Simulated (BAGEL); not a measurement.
**HF/3-21G (density fitting with qzvpp-jkfit) run of C3H3NO (SMILES c1cocn1)**

What is the energy change on altering one bond length of C3H3NO at HF/3-21G (density fitting with qzvpp-jkfit)? 

The results are computed with BAGEL 1.2.2.

4 further runs of the same task are left out: 4 set aside as unsound or not needed. Runs told in other sessions of the task aren't counted.

**The experiment to reproduce.**

From NIST CCCBDB, for the gas: dipole moment 1.5 D.

The runs below are set against these values where they give the same quantity.

## (1) The structure to begin with

The species is C3H3NO (8 atoms), meant as a singlet with charge 0. As SMILES, `c1cocn1`. The coordinates come from a PBE0-D4/def2-TZVP relaxation.

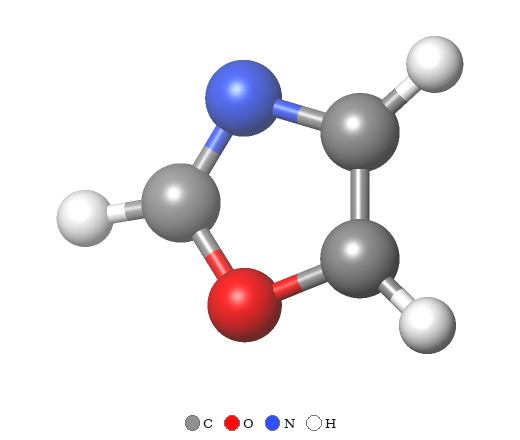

The structure, seen from a chosen angle (carbon grey, oxygen red, nitrogen blue, hydrogen white).

## (2) The energy at HF/3-21G (density fitting with qzvpp-jkfit)

The input, input.json:

```json
{ "bagel" : [

{
  "title" : "molecule",
  "basis" : "3-21g",
  "df_basis" : "qzvpp-jkfit",
  "angstrom" : true,
  "geometry" : [
    { "atom" : "C", "xyz" : [      -0.061900,       0.929600,       0.395600 ] },
    { "atom" : "C", "xyz" : [       1.003400,       0.196300,       0.014100 ] },
    { "atom" : "O", "xyz" : [       0.543600,      -0.991000,      -0.459600 ] },
    { "atom" : "C", "xyz" : [      -0.792200,      -0.904500,      -0.335200 ] },
    { "atom" : "N", "xyz" : [      -1.214100,       0.202900,       0.162800 ] },
    { "atom" : "H", "xyz" : [      -0.086300,       1.920900,       0.818200 ] },
    { "atom" : "H", "xyz" : [       2.069100,       0.345200,       0.007300 ] },
    { "atom" : "H", "xyz" : [      -1.369200,      -1.756600,      -0.659100 ] }
  ]
},

{
  "title" : "hf"
},

{
  "title" : "print",
  "file" : "orbitals.molden",
  "orbitals" : true
}

]}
```

Command:

```console
$ BAGEL_NUM_THREADS=1 BAGEL input.json > input.out
```

The log of the run:

```text
* using 1 threads per process

  ===============================================================
  ===============================================================

  *** Geometry ***

  { "atom" : "C", "xyz" : [     -0.116974,      1.756689,      0.747576 ] },
  { "atom" : "C", "xyz" : [      1.896151,      0.370953,      0.026645 ] },
  { "atom" : "O", "xyz" : [      1.027255,     -1.872719,     -0.868518 ] },
  { "atom" : "C", "xyz" : [     -1.497041,     -1.709257,     -0.633436 ] },
  { "atom" : "N", "xyz" : [     -2.294316,      0.383425,      0.307647 ] },
  { "atom" : "H", "xyz" : [     -0.163083,      3.629975,      1.546174 ] },
  { "atom" : "H", "xyz" : [      3.910032,      0.652333,      0.013795 ] },
  { "atom" : "H", "xyz" : [     -2.587413,     -3.319493,     -1.245518 ] },

  Number of auxiliary basis functions:      433

  Since a DF basis is specified, we compute 2- and 3-index integrals:
    o Being stored without compression. Storage requirement is 0.009 GB

  Number of basis functions:       51
  Number of electrons      :       36

    * METHOD: MOLECULE                             0.29

  *** RHF ***

  === Nuclear Repulsion ===
   164.2114625628

      * DIIS with orbital gradients will be used.

  === RHF iteration (3-21g) ===
      0       -243.13850763          0.02116139           0.05
      1       -243.21834447          0.01259353           0.05
      2       -243.24497122          0.00224471           0.05
      3       -243.24652165          0.00102160           0.05
      4       -243.24674857          0.00024008           0.05
      5       -243.24679051          0.00008443           0.05
      6       -243.24679521          0.00002638           0.05
      7       -243.24679568          0.00001094           0.05
      8       -243.24679575          0.00000347           0.04
      9       -243.24679576          0.00000158           0.03
     10       -243.24679576          0.00000044           0.03
     11       -243.24679576          0.00000017           0.03
     12       -243.24679576          0.00000009           0.03
     13       -243.24679576          0.00000003           0.04
     14       -243.24679576          0.00000002           0.04
     15       -243.24679576          0.00000001           0.03
    * SCF iteration converged.

    * Permanent dipole moment:
           (   -0.628638,    -0.013315,     0.035751) a.u.

    * METHOD: HF                                   0.88

    * METHOD: PRINT                                0.01

  ===============================================================
```

Wall time 1.6 s (1 thread of Intel Xeon Platinum 8259CL at 2.50GHz (Skylake/Cascade Lake), shared host); peak memory 0.087 GiB.

## (3) The distorted shape

The input, calc.json:

```json
{ "bagel" : [

{
  "title" : "molecule",
  "basis" : "3-21g",
  "df_basis" : "qzvpp-jkfit",
  "angstrom" : true,
  "geometry" : [
    { "atom" : "C", "xyz" : [      -0.042380,       0.136573,       0.057526 ] },
    { "atom" : "C", "xyz" : [       1.022920,      -0.596727,      -0.323974 ] },
    { "atom" : "O", "xyz" : [       0.563120,      -1.784027,      -0.797674 ] },
    { "atom" : "C", "xyz" : [      -0.772680,      -1.697527,      -0.673274 ] },
    { "atom" : "N", "xyz" : [      -1.194580,      -0.590127,      -0.175274 ] },
    { "atom" : "H", "xyz" : [      -0.086300,       1.920900,       0.818200 ] },
    { "atom" : "H", "xyz" : [       2.088620,      -0.447827,      -0.330774 ] },
    { "atom" : "H", "xyz" : [      -1.349680,      -2.549627,      -0.997174 ] }
  ]
},

{
  "title" : "hf"
},

{
  "title" : "print",
  "file" : "orbitals.molden",
  "orbitals" : true
}

]}
```

Command:

```console
$ BAGEL_NUM_THREADS=1 BAGEL calc.json > calc.out
```

The log of the run:

```text
* using 1 threads per process

  ===============================================================
  ===============================================================

  *** Geometry ***

  { "atom" : "C", "xyz" : [     -0.080087,      0.258086,      0.108708 ] },
  { "atom" : "C", "xyz" : [      1.933039,     -1.127651,     -0.612222 ] },
  { "atom" : "O", "xyz" : [      1.064143,     -3.371322,     -1.507385 ] },
  { "atom" : "C", "xyz" : [     -1.460154,     -3.207861,     -1.272303 ] },
  { "atom" : "N", "xyz" : [     -2.257429,     -1.115178,     -0.331220 ] },
  { "atom" : "H", "xyz" : [     -0.163083,      3.629975,      1.546174 ] },
  { "atom" : "H", "xyz" : [      3.946920,     -0.846270,     -0.625072 ] },
  { "atom" : "H", "xyz" : [     -2.550526,     -4.818097,     -1.884386 ] },

  Number of auxiliary basis functions:      433

  Since a DF basis is specified, we compute 2- and 3-index integrals:
    o Being stored without compression. Storage requirement is 0.009 GB

  Number of basis functions:       51
  Number of electrons      :       36

    * METHOD: MOLECULE                             0.18

  *** RHF ***

  === Nuclear Repulsion ===
   161.5299780664

      * DIIS with orbital gradients will be used.

  === RHF iteration (3-21g) ===
      0       -242.96673108          0.02130627           0.03
      1       -243.05252681          0.01265997           0.03
      2       -243.07991485          0.00248864           0.03
      3       -243.08187593          0.00117147           0.03
      4       -243.08218944          0.00028345           0.03
      5       -243.08224484          0.00010773           0.03
      6       -243.08225332          0.00003906           0.03
      7       -243.08225441          0.00001296           0.03
      8       -243.08225451          0.00000325           0.03
      9       -243.08225452          0.00000162           0.03
     10       -243.08225452          0.00000044           0.03
     11       -243.08225452          0.00000015           0.03
     12       -243.08225452          0.00000008           0.03
     13       -243.08225452          0.00000003           0.03
     14       -243.08225452          0.00000001           0.03
     15       -243.08225452          0.00000001           0.03
    * SCF iteration converged.

    * Permanent dipole moment:
           (   -0.596439,     0.107342,     0.084870) a.u.

    * METHOD: HF                                   0.65

    * METHOD: PRINT                                0.01

  ===============================================================
```

Run time: 1.2 s. Hardware: 1 thread of Intel Xeon Platinum 8259CL at 2.50GHz (Skylake/Cascade Lake), shared host; peak memory 0.086 GiB.

## (4) Summary of results

At HF/3-21G (density fitting with qzvpp-jkfit):

| quantity | value |
| --- | --- |
| first shape: total energy | -243.24680 Eh |
| first shape: dipole moment | 1.60 D |
| first shape: HOMO energy | -9.80 eV |
| first shape: LUMO energy | 4.23 eV |
| first shape: HOMO–LUMO gap | 14.03 eV |
| distorted shape: total energy | -243.08225 Eh |
| distorted shape: dipole moment | 1.56 D |
| distorted shape: HOMO energy | -9.99 eV |
| distorted shape: LUMO energy | 1.81 eV |
| distorted shape: HOMO–LUMO gap | 11.80 eV |
| energy change with the C1–H6 bond stretched from 1.078 to 1.940 Å | 4.477 eV |

In words: With the C1–H6 bond stretched from 1.078 to 1.940 Å the energy rises by 4.48 eV (103 kcal/mol). The first shape isn't relaxed at this level, so the change isn't measured from a minimum. A restricted reference can't describe the breaking bond well at this length. Experiment gives 1.50 D for the dipole moment (NIST CCCBDB), so the computed value is 0.10 D (7 %) too high.
